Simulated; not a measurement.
# Band gap of Zr3N4 (I-43d) from density functionals to GW

Wanted: a ladder of band gaps for Zr3N4 (I-43d), from density functionals to G0W0.

Program: an electronic-structure code. Level of theory: density functionals, hybrids and G0W0, plane waves, PAW. Results are calculated unless marked as measured.

## (1) Set-up

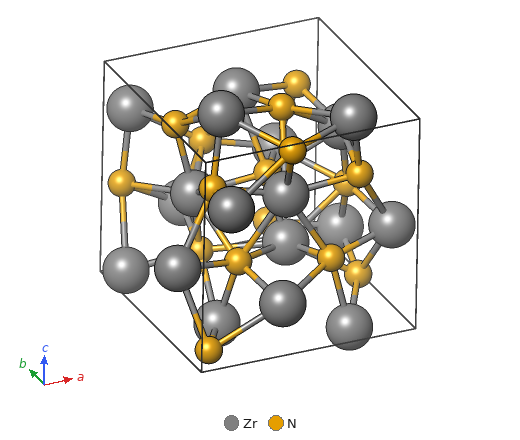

Start, viewed slightly off an axis; zirconium grey, nitrogen orange. This picture shows the conventional cell, with its axes. Some periodic images of atoms are drawn too.

As a file:

```xyz
14
Lattice="-3.3700 3.3700 3.3700 3.3700 -3.3700 3.3700 3.3700 3.3700 -3.3700" Properties=species:S:1:pos:R:3 pbc="T T T"
Zr    2.5275    0.0000    1.6850
Zr    1.6850    2.5275    0.0000
Zr    0.8425    0.0000    5.0550
Zr    5.0550    0.8425    0.0000
Zr    0.0000    1.6850    2.5275
Zr    0.0000    5.0550    0.8425
N     0.4246    0.4246    0.4246
N    -1.2604    1.2604    4.6304
N    -0.4246    2.9454    0.4246
N     4.6304   -1.2604    1.2604
N     0.4246   -0.4246    2.9454
N     2.1096    2.1096    2.1096
N     2.9454    0.4246   -0.4246
N     1.2604    4.6304   -1.2604
```

The cell and positions come from the Crystallography Open Database and are kept as given unless a step says otherwise.

The logs state that the PAW files were generated under PBE.

## (2) LDA on the 6×6×6 mesh

This step: DFT, LDA, plane waves, PAW; PAW set soft_1.

input.yaml

```yaml
crystal:
  lattice:
    - [-3.37, 3.37, 3.37]
    - [3.37, -3.37, 3.37]
    - [3.37, 3.37, -3.37]
  atoms:
    - { symbol: Zr, position: [0.25, 0.625, 0.375] }
    - { symbol: Zr, position: [0.375, 0.25, 0.625] }
    - { symbol: Zr, position: [0.75, 0.875, 0.125] }
    - { symbol: Zr, position: [0.125, 0.75, 0.875] }
    - { symbol: Zr, position: [0.625, 0.375, 0.25] }
    - { symbol: Zr, position: [0.875, 0.125, 0.75] }
    - { symbol: "N", position: [0.126, 0.126, 0.126] }
    - { symbol: "N", position: [0.874, 0.5, 0.0] }
    - { symbol: "N", position: [0.5, 0.0, 0.374] }
    - { symbol: "N", position: [0.0, 0.874, 0.5] }
    - { symbol: "N", position: [0.374, 0.5, 0.0] }
    - { symbol: "N", position: [0.626, 0.626, 0.626] }
    - { symbol: "N", position: [0.0, 0.374, 0.5] }
    - { symbol: "N", position: [0.5, 0.0, 0.874] }
kpoints:
  mp_grid: { grid: [6, 6, 6] }
  band_path:
    path:
      - [0.0, 0.0, 0.0]
      - [0.5, -0.5, 0.5]
      - [0.0, 0.0, 0.5]
      - [0.25, 0.25, 0.25]
    npoints: 1
hamiltonian:
  xc: lda
  pseudopotentials: { kind: paw, paw: { folder: soft_1 }, xc_functional: pbe }
scf:
  occupations: { method: fixed }
  n_extra_bands: 8
output:
  eigenvalues: true
  write_density: true
  write_potential: true
  elf: true
  volumetric_format: npy
```

On the command line:

```sh
dft run input.yaml --threads 2 --pin off --max-ram 73728MiB --backend cuda --events-out ev --progress --plain --runs-dir out --devices 1 --max-vram 13GiB
```

Numbers of over 12 decimals in the logs are rounded to 6 here.

The log of the run:

```text
scf.n_extra_bands = 8 over 56 filled bands (N_el = 112.0): the run solves 64 bands
GPUs: using 1 of 1 available (devices: 1).
Engine: dft, x86_64-unknown-linux-gnu
Pseudopotentials: kind: paw
Pseudopotential: Zr, paw, valence charge 12, recommended cutoff 420 eV (normal), soft_1/Zr.paw
Pseudopotential: N, paw, valence charge 5, recommended cutoff 420 eV (normal), soft_1/N.paw
Functional definition: SPW92
  exchange = slater_x
  correlation = pw_c
device memory: the entry about to start is reckoned to put 3.1 GiB on a device that reports 57.1 GiB free (of which the cap on the GPU budget leaves the run 13.0 GiB)
GPU FFT provider: cuFFT
GPU libraries: cuBLAS 13.8.2, cuFFT 12.4.0, cuSOLVER 12.3.4
Crystal: 14 atoms, lattice volume = 153.091 Å³
Basis set: ecut = 420 eV, 3043 PW (Γ)
Bands: 64, of which v1, the nominal top of the filled ones, is band 56 counted from 1 (55 counted from 0)
Symmetry: 24 space group operations
Space group: I-43d (ITA 220), of the structure as read, at distance tolerance 5.3e-5 Å
k-points: 16 of 216 (time reversal used)
Non-local potential: Zr, projectors of the file, l = 0: 3, l = 1: 2, l = 2: 2, l = 3: 1
Non-local potential: N, projectors of the file, l = 0: 2, l = 1: 2, l = 2: 1
PAW form: soft (Blöchl's): semilocal exchange-correlation on the pseudo side does not see the compensation charge
PAW frozen core: Zr, regenerated for the run's functional, and the local potential with it (the file was generated under x = pbe(κ = 0.804, μ = 0.219515), c = pbe(β = 0.066725))
PAW frozen core: N, regenerated for the run's functional, and the local potential with it (the file was generated under x = pbe(κ = 0.804, μ = 0.219515), c = pbe(β = 0.066725))
PAW one-centre angular grid: Zr, 590 points (default); XC on 64 Gauss nodes
PAW one-centre angular grid: N, 110 points (default); XC on 64 Gauss nodes
Initial density: superposition of atomic densities (chi_scale 0.1, normalization cell, long waves kept (reshape's long-wave potential 0.00 eV rms))
Initial wavefunctions: pseudopotential atomic-orbital guess
GPU buffer pool allocated for 64000 grid points (all kernels)
GPU transforms: local potential and band sums: pruned to the plane-wave sphere, on 40×40×40
Functional: x = slater, c = lda
SCF iter   1: F=—  HF=-27481.947002 eV  |F-HF|=—  |Δ(HF+E_count)|=         —  Δρ=6.77e-2  dr2=8.28e0  ethr=3.10e-3  ⟨swp⟩=3.8  Hψ=3430  notcnv=0  defer=79
preconditioner: auto → Resta (q_TF=auto, 2.590 Å⁻¹)  ε∞=4.5  [insulator: Δε(μ)=1.454 eV  Ē_g=16.110 eV  n_scr=42 (ndim 8)  ℏωp=30.0 eV  f_vac=0.000  ε∞_Penn≈4.5]
SCF iter   2: F=—  HF=-27480.260319 eV  |F-HF|=—  |Δ(HF+E_count)|=    1.69e0  Δρ=3.56e-2  dr2=9.53e-1  ethr=3.10e-3  ⟨swp⟩=3.0  Hψ=1824  notcnv=0  defer=79
SCF iter   3: F=—  HF=-27480.098818 eV  |F-HF|=—  |Δ(HF+E_count)|=   1.62e-1  Δρ=1.66e-2  dr2=2.41e-1  ethr=8.51e-4  ⟨swp⟩=2.1  Hψ=1405  notcnv=0  defer=85
SCF iter   4: F=—  HF=-27480.065608 eV  |F-HF|=—  |Δ(HF+E_count)|=   3.32e-2  Δρ=7.09e-3  dr2=4.53e-2  ethr=2.15e-4  ⟨swp⟩=1.1  Hψ=978  notcnv=0  defer=85
SCF iter   5: F=—  HF=-27480.058783 eV  |F-HF|=—  |Δ(HF+E_count)|=   6.82e-3  Δρ=1.41e-3  dr2=1.75e-3  ethr=4.04e-5  ⟨swp⟩=2.7  Hψ=1438  notcnv=0  defer=91
SCF iter   6: F=—  HF=-27480.058324 eV  |F-HF|=—  |Δ(HF+E_count)|=   4.59e-4  Δρ=2.11e-4  dr2=3.99e-5  ethr=1.56e-6  ⟨swp⟩=2.3  Hψ=1671  notcnv=0  defer=85
SCF iter   7: F=—  HF=-27480.058295 eV  |F-HF|=—  |Δ(HF+E_count)|=   2.94e-5  Δρ=1.81e-5  dr2=3.91e-7  ethr=3.56e-8  ⟨swp⟩=2.9  Hψ=1802  notcnv=0  defer=53
SCF iter   8: F=-27480.058295 eV  HF=-27480.058295 eV  |F-HF|=1.90e-9  |Δ(HF+E_count)|=   1.07e-7  Δρ=1.97e-6  dr2=3.19e-9  ethr=8.93e-11  ⟨swp⟩=11.4  Hψ=3347  notcnv=0
SCF 1 converged in 8 iterations: F = -27480.058295 eV  dr2 = 3.19e-9
[...]
device memory: the entry about to start is reckoned to put 2.2 GiB on a device that reports 57.7 GiB free (of which the cap on the GPU budget leaves the run 13.0 GiB)
NSCF: frozen V_eff on 4 k-points
SCF converged after 8 iterations
Free energy (F): -27480.058295 eV
Harris-Foulkes:  -27480.058295 eV  (|F-HF|=1.90e-9)
Internal energy: -27480.058295 eV  (E = F + TS)
E sigma→0 (E₀):  -27480.058295 eV
Fermi energy:    15.887433 eV
--- Per-component energies (eV) ---
  E_band       = -115.769538
  E_kinetic    = 2937.882738
  E_local      = -3644.682386  (includes V_loc(G=0)·N_el)
  E_nonlocal   = 750.251521
  E_hartree    = 1149.773246
  E_xc         = -1405.572491
  E_vxc        = -1711.928376  (∫ρ·V_xc dr)
  E_paw        = -18098.115395  (= ΣΔE_a)
  E_vpaw       = -746.843284  (= ΣTr[D̂ρ^β])
  E_aug_tail   = 0.006029  (compensation charges beyond the density's cutoff)
  E_ewald      = -9172.464309
  E_core_change = 2.862753  (= ΣΔE_core)
  E_smearing   = -0.000000  (= −TS)
  E_closure    = -0.000000  (closes the sum)
  Σ components = -27480.058295   (vs F -27480.058295, Δ=0.00e0)
--- Band table (eV; the first three rows and the last of 16) ---
  k-point 0: bands = [... 52 lower, 14.6401, 15.8874, 15.8874, 15.8874, 16.5088, 16.5088, 17.3289, 17.3289, ... 4 higher]
  k-point 1: bands = [... 52 lower, 14.5719, 15.4165, 15.6459, 15.7555, 16.8930, 16.9553, 17.5824, 17.6521, ... 4 higher]
  k-point 2: bands = [... 52 lower, 14.6194, 14.6712, 15.0240, 15.3741, 17.6094, 17.7146, 18.0022, 18.2124, ... 4 higher]
  k-point 15: bands = [... 52 lower, 15.3273, 15.3273, 15.3273, 15.3273, 19.2556, 19.2556, 19.2556, 19.2556, ... 4 higher]
```

Elapsed: 6.5 s, on 1 × NVIDIA H100 80GB HBM3 (shared by 6 runs) with 2 threads of AMD EPYC 7R13 (Zen 3), shared host; peak memory 0.93 GiB.

In the SCF lines HF is the Harris–Foulkes energy and dr2 the Hartree energy of the density residual, in eV; the loop may stop once dr2 is under the threshold and the program's other checks hold. Hψ counts applications of the Hamiltonian.

Numbers from this step:

| Item | Value |
| --- | --- |
| gap | 0.6213 eV |
| valence top at | Γ |
| conduction bottom at | Γ |
| least direct gap | 0.6213 eV |

Over mesh and listed points the gap is 0.621 eV, direct, at k = Γ.

## (3) PBEsol on the 6×6×6 mesh

This step: DFT, PBEsol, plane waves, PAW; PAW set soft_1.

Changes to input.yaml since step 2:

```diff
@@ -30,3 +30,3 @@
 hamiltonian:
-  xc: lda
+  xc: pbesol
   pseudopotentials: { kind: paw, paw: { folder: soft_1 }, xc_functional: pbe }
@@ -37,5 +37 @@
   eigenvalues: true
-  write_density: true
-  write_potential: true
-  elf: true
-  volumetric_format: npy
```

The log of the run:

```text
[...]
GPUs: using 1 of 1 available (devices: 1).
[...]
GPU FFT provider: cuFFT
GPU libraries: cuBLAS 13.8.2, cuFFT 12.4.0, cuSOLVER 12.3.4
Crystal: 14 atoms, lattice volume = 153.091 Å³
Basis set: ecut = 420 eV, 3043 PW (Γ)
Bands: 64, of which v1, the nominal top of the filled ones, is band 56 counted from 1 (55 counted from 0)
Symmetry: 24 space group operations
[...]
k-points: 16 of 216 (time reversal used)
[...]
GPU buffer pool allocated for 64000 grid points (all kernels)
[...]
SCF iter   1: F=—  HF=-27824.686137 eV  |F-HF|=—  |Δ(HF+E_count)|=         —  Δρ=6.47e-2  dr2=7.52e0  ethr=3.10e-3  ⟨swp⟩=3.8  Hψ=3363  notcnv=0  defer=79
[...]
SCF iter   7: F=-27823.175539 eV  HF=-27823.175539 eV  |F-HF|=6.18e-9  |Δ(HF+E_count)|=   7.10e-8  Δρ=5.78e-6  dr2=4.01e-8  ethr=8.93e-11  ⟨swp⟩=11.3  Hψ=3890  notcnv=0
SCF 1 converged in 7 iterations: F = -27823.175539 eV  dr2 = 4.01e-8
[...]
NSCF: frozen V_eff on 4 k-points
SCF converged after 7 iterations
Free energy (F): -27823.175539 eV
[...]
Internal energy: -27823.175539 eV  (E = F + TS)
E sigma→0 (E₀):  -27823.175539 eV
Fermi energy:    16.075635 eV
[...]
--- Band table (eV; the first three rows and the last of 16) ---
  k-point 0: bands = [... 52 lower, 14.8183, 16.0756, 16.0756, 16.0756, 16.6988, 16.6988, 17.5212, 17.5212, ... 4 higher]
  k-point 1: bands = [... 52 lower, 14.7506, 15.5979, 15.8332, 15.9426, 17.0835, 17.1455, 17.7741, 17.8430, ... 4 higher]
  k-point 2: bands = [... 52 lower, 14.7947, 14.8518, 15.2087, 15.5587, 17.8015, 17.9028, 18.1876, 18.4069, ... 4 higher]
  k-point 15: bands = [... 52 lower, 15.5122, 15.5122, 15.5122, 15.5122, 19.4504, 19.4504, 19.4504, 19.4504, ... 4 higher]
```

It took 3.9 s on 1 × NVIDIA H100 80GB HBM3 (shared by 6 runs) with 2 threads; peak memory 0.93 GiB.

This step gave:

```
gap                  : 0.6232 eV
valence top at       : Γ
conduction bottom at : Γ
least direct gap     : 0.6232 eV
```

Over mesh and listed points the gap is 0.623 eV, direct, at k = Γ. PBEsol against LDA: 0.623 − 0.621 = +0.002 eV, with the same mesh, files and cutoff, and both edges at the same k points.

## (4) PBE on the 6×6×6 mesh

Levels along a band path and on the mesh show where this functional puts the band edges.

This step: DFT, PBE, plane waves, PAW; PAW set soft_1.

Changes to input.yaml since step 3:

```diff
@@ -24,12 +24,10 @@
     path:
-      - [0.0, 0.0, 0.0]
-      - [0.5, -0.5, 0.5]
-      - [0.0, 0.0, 0.5]
-      - [0.25, 0.25, 0.25]
-    npoints: 1
+      - [[0.0, 0.0, 0.0], [0.5, -0.5, 0.5], [0.0, 0.0, 0.5], [0.0, 0.0, 0.0], [0.25, 0.25, 0.25], [0.5, -0.5, 0.5]]
+      - [[0.25, 0.25, 0.25], [0.0, 0.0, 0.5]]
+    npoints: 10
 hamiltonian:
-  xc: pbesol
-  pseudopotentials: { kind: paw, paw: { folder: soft_1 }, xc_functional: pbe }
+  xc: pbe
+  pseudopotentials: { kind: paw, paw: { folder: soft_1 } }
 scf:
-  occupations: { method: fixed }
+  occupations: { method: fermi_dirac, width: 0.02 }
   n_extra_bands: 8
@@ -37 +35,5 @@
   eigenvalues: true
+  write_density: true
+  write_potential: true
+  elf: true
+  volumetric_format: npy
```

The log of the run:

```text
[...]
GPUs: using 1 of 1 available (devices: 1).
[...]
GPU FFT provider: cuFFT
GPU libraries: cuBLAS 13.8.2, cuFFT 12.4.0, cuSOLVER 12.3.4
Crystal: 14 atoms, lattice volume = 153.091 Å³
Basis set: ecut = 420 eV, 3043 PW (Γ)
Bands: 64, of which v1, the nominal top of the filled ones, is band 56 counted from 1 (55 counted from 0)
Symmetry: 24 space group operations
[...]
--- Band table (eV; the first three rows and the last of 16) ---
  k-point 0: bands = [... 52 lower, 14.9531, 16.1982, 16.1982, 16.1982, 16.8877, 16.8877, 17.7007, 17.7007, ... 4 higher]
  k-point 1: bands = [... 52 lower, 14.8875, 15.7262, 15.9592, 16.0670, 17.2634, 17.3267, 17.9483, 18.0165, ... 4 higher]
  k-point 2: bands = [... 52 lower, 14.9306, 14.9899, 15.3429, 15.6889, 17.9703, 18.0730, 18.3552, 18.5715, ... 4 higher]
  k-point 15: bands = [... 52 lower, 15.6430, 15.6430, 15.6430, 15.6430, 19.6000, 19.6000, 19.6000, 19.6000, ... 4 higher]
[key lines of the parts left out:]
SCF converged after 8 iterations
Free energy (F): -28195.910391 eV
Fermi energy:    16.547046 eV
```

It took 9.9 s on 1 × NVIDIA H100 80GB HBM3 (shared by 6 runs) with 2 threads; peak memory 0.94 GiB; 3.8 s of CPU time.

This step gave:

| Property | Result |
| --- | --- |
| gap | 0.6895 eV |
| valence top at | Γ |
| conduction bottom at | Γ |
| least direct gap | 0.6895 eV |

Over mesh and path the gap is 0.689 eV, direct, at k = Γ. PBE against PBEsol: 0.689 − 0.623 = +0.066 eV, with the same mesh, files and cutoff, and both edges at the same k points.

## (5) PBE+SOC on the 6×6×6 mesh

This run has two-component orbitals with spin-orbit coupling.

This step: DFT, PBE with spin-orbit coupling, plane waves, PAW; PAW set soft_1.

Changes to input.yaml since step 4:

```diff
@@ -24,16 +24,17 @@
     path:
-      - [[0.0, 0.0, 0.0], [0.5, -0.5, 0.5], [0.0, 0.0, 0.5], [0.0, 0.0, 0.0], [0.25, 0.25, 0.25], [0.5, -0.5, 0.5]]
-      - [[0.25, 0.25, 0.25], [0.0, 0.0, 0.5]]
-    npoints: 10
+      - [0.0, 0.0, 0.0]
+      - [0.5, -0.5, 0.5]
+      - [0.0, 0.0, 0.5]
+      - [0.25, 0.25, 0.25]
+    npoints: 1
 hamiltonian:
   xc: pbe
-  pseudopotentials: { kind: paw, paw: { folder: soft_1 } }
+  pseudopotentials: { kind: paw_fr, paw: { folder: soft_1 } }
 scf:
   occupations: { method: fermi_dirac, width: 0.02 }
-  n_extra_bands: 8
+  n_extra_bands: 16
+magnetization:
+  noncollinear: true
+  spin_orbit: true
 output:
   eigenvalues: true
-  write_density: true
-  write_potential: true
-  elf: true
-  volumetric_format: npy
```

The log of the run:

```text
[...]
GPUs: using 1 of 1 available (devices: 1).
[...]
non-collinear run that drives no moment, with spin-orbit: no starting moment large enough to seed its density (crystal.atoms[].spin), no starting occupations that ask for one, no magnetisation constraint and no magnetic field, so the semilocal B_xc is pinned to zero
[...]
GPU FFT provider: cuFFT
[...]
k-point 0: bands = [... 108 lower, 16.2232, 16.2232, 16.2232, 16.2232, 16.8871, 16.8871, 16.8871, 16.8871, ... 12 higher]
  k-point 1: bands = [... 108 lower, 15.9565, 15.9570, 16.0714, 16.0738, 17.2545, 17.2698, 17.3192, 17.3359, ... 12 higher]
  k-point 2: bands = [... 108 lower, 15.3405, 15.3441, 15.6902, 15.6902, 17.9586, 17.9774, 18.0603, 18.0914, ... 12 higher]
  k-point 15: bands = [... 108 lower, 15.6438, 15.6438, 15.6438, 15.6438, 19.5892, 19.5892, 19.5892, 19.5892, ... 12 higher]
[key lines of the parts left out:]
SCF converged after 8 iterations
Magnetization: |M| = 0.0000 μB,  M = (+0.0000, +0.0000, +0.0000) μB
Free energy (F): -28201.042073 eV
Fermi energy:    16.555306 eV
```

Wall time 6.4 s (1 × NVIDIA H100 80GB HBM3 (shared by 6 runs) with 2 threads); peak memory 0.99 GiB.

Numbers from this step:

| Property | Result |
| --- | --- |
| gap | 0.6638 eV |
| valence top at | Γ |
| conduction bottom at | Γ |
| least direct gap | 0.6638 eV |

Over mesh and listed points the gap is 0.664 eV, direct, at k = Γ. PBE+SOC against PBE: 0.664 − 0.689 = −0.025 eV, with the same mesh, set of files (read in its fully relativistic form for the spin-orbit run) and cutoff, and both edges at the same k points. The spin-orbit run sees mesh and listed points alone, so its gap is an upper bound: the coupling can move an edge off these points, the more so as this crystal has no centre of inversion, and the change over the zone, its sign included where it is small, is not known.

## (6) HSE06 on the 4×4×4 mesh

HSE06 mixes in a quarter of exact exchange at short range.

This step: DFT, HSE06, plane waves, PAW; PAW set soft_1.

Changes to input.yaml since step 5:

```diff
@@ -21,3 +21,3 @@
 kpoints:
-  mp_grid: { grid: [6, 6, 6] }
+  mp_grid: { grid: [4, 4, 4] }
   band_path:
@@ -30,10 +30,7 @@
 hamiltonian:
-  xc: pbe
-  pseudopotentials: { kind: paw_fr, paw: { folder: soft_1 } }
+  xc: hse06
+  pseudopotentials: { kind: paw, paw: { folder: soft_1 } }
 scf:
-  occupations: { method: fermi_dirac, width: 0.02 }
-  n_extra_bands: 16
-magnetization:
-  noncollinear: true
-  spin_orbit: true
+  occupations: { method: fixed }
+  n_extra_bands: 8
 output:
```

The log of the run:

```text
[...]
GPUs: using 1 of 1 available (devices: 1).
[...]
davidson cushion auto → on  (no smearing: the cushion is to keep the highest requested band from converging to the state above it; pin scf.eigensolver.cushion to override)
[...]
GPU FFT provider: cuFFT
GPU libraries: cuBLAS 13.8.2, cuFFT 12.4.0, cuSOLVER 12.3.4
Crystal: 14 atoms, lattice volume = 153.091 Å³
Basis set: ecut = 420 eV, 3043 PW (Γ)
[...]
Fermi energy:    15.663450 eV
[...]
--- Band table (eV; the first three rows and the last of 8) ---
  k-point 0: bands = [... 52 lower, 14.2621, 15.6634, 15.6634, 15.6634, 17.2344, 17.2344, 18.1113, 18.1113, ... 4 higher]
  k-point 1: bands = [... 52 lower, 14.2481, 14.6754, 15.0972, 15.3480, 17.9829, 18.1153, 18.6827, 18.6953, ... 4 higher]
  k-point 2: bands = [... 52 lower, 14.0007, 14.0007, 14.6929, 14.6929, 18.9329, 18.9329, 18.9881, 18.9881, ... 4 higher]
  k-point 7: bands = [... 52 lower, 15.0342, 15.0342, 15.0342, 15.0342, 20.1736, 20.1736, 20.1736, 20.1736, ... 4 higher]
[key lines of the parts left out:]
Free energy (F): -28209.891361 eV
```

Elapsed: 35 s, on 1 × NVIDIA H100 80GB HBM3 (shared by 6 runs) with 2 threads; peak memory 1.6 GiB.

Numbers from this step:

- gap: 1.571 eV
- valence top at: Γ
- conduction bottom at: Γ
- least direct gap: 1.571 eV
- exact-exchange fraction: 0.25

Over mesh and listed points the gap is 1.571 eV, direct, at k = Γ. HSE06 against PBE: 1.571 − 0.689 = +0.882 eV. The runs also differ in mesh (6×6×6 and 4×4×4), so how much of this comes from the functional alone is not known.

## (7) PBE0 on the 4×4×4 mesh

PBE0 mixes in a quarter of exact exchange at all distances.

This step: DFT, PBE0, plane waves, PAW; PAW set soft_1.

Changes to input.yaml since step 6:

```diff
@@ -30,3 +30,3 @@
 hamiltonian:
-  xc: hse06
+  xc: pbe0
   pseudopotentials: { kind: paw, paw: { folder: soft_1 } }
```

The log of the run:

```text
[...]
GPUs: using 1 of 1 available (devices: 1).
[...]
GPU FFT provider: cuFFT
GPU libraries: cuBLAS 13.8.2, cuFFT 12.4.0, cuSOLVER 12.3.4
Crystal: 14 atoms, lattice volume = 153.091 Å³
Basis set: ecut = 420 eV, 3043 PW (Γ)
Bands: 64, of which v1, the nominal top of the filled ones, is band 56 counted from 1 (55 counted from 0)
Symmetry: 24 space group operations
[...]
k-points: 8 of 64 (time reversal used)
[...]
Fermi energy:    15.315265 eV
[...]
--- Band table (eV; the first three rows and the last of 8) ---
  k-point 0: bands = [... 52 lower, 13.9100, 15.3153, 15.3153, 15.3153, 17.5810, 17.5810, 18.4656, 18.4656, ... 4 higher]
  k-point 1: bands = [... 52 lower, 13.8902, 14.3156, 14.7459, 14.9988, 18.3414, 18.4774, 19.0487, 19.0593, ... 4 higher]
  k-point 2: bands = [... 52 lower, 13.6386, 13.6386, 14.3370, 14.3370, 19.3023, 19.3023, 19.3589, 19.3589, ... 4 higher]
  k-point 7: bands = [... 52 lower, 14.6778, 14.6778, 14.6778, 14.6778, 20.5595, 20.5595, 20.5595, 20.5595, ... 4 higher]
[key lines of the parts left out:]
Free energy (F): -28208.678518 eV
```

It took 33 s on 1 × NVIDIA H100 80GB HBM3 (shared by 6 runs) with 2 threads; peak memory 1.6 GiB.

Numbers from this step:

```
gap                     : 2.266 eV
valence top at          : Γ
conduction bottom at    : Γ
least direct gap        : 2.266 eV
exact-exchange fraction : 0.25
```

Over mesh and listed points the gap is 2.266 eV, direct, at k = Γ. PBE0 against HSE06: 2.266 − 1.571 = +0.695 eV, with the same mesh, files and cutoff, and both edges at the same k points.

(Part 1 of 2 ends here.)

[Paths, hosts, dates, memory and timing lines, banners, echoed tables and standing remarks are left out of the program output.]

[Logs are printed without paths, hosts, clocks, repeated set-up lines and the standing remarks that a program may print on its own settings, such as how far it seeks lower states.]

[Runs of the session that timed out or met a known fault of the program may be left out.]

[Cells called generated may have been cut or substituted from an entry of the Crystallography Open Database or the Materials Project.]

[Hosts, paths, dates, database ids (printed as entryN), source tags and the programs' standing remarks are cut or masked in the printed files.]

[Where an RPA ε∞ is given, it is that of the G0W0 mesh and is not shown converged in it. Names of k-points follow the symmetry that the program found, which can be lower than the space group named. Band edges on a path are those of the sampled points; other points can move an edge, and change direct to indirect where valleys lie close.]

[Hybrid gaps are those of their k-mesh and are not shown converged in it.]
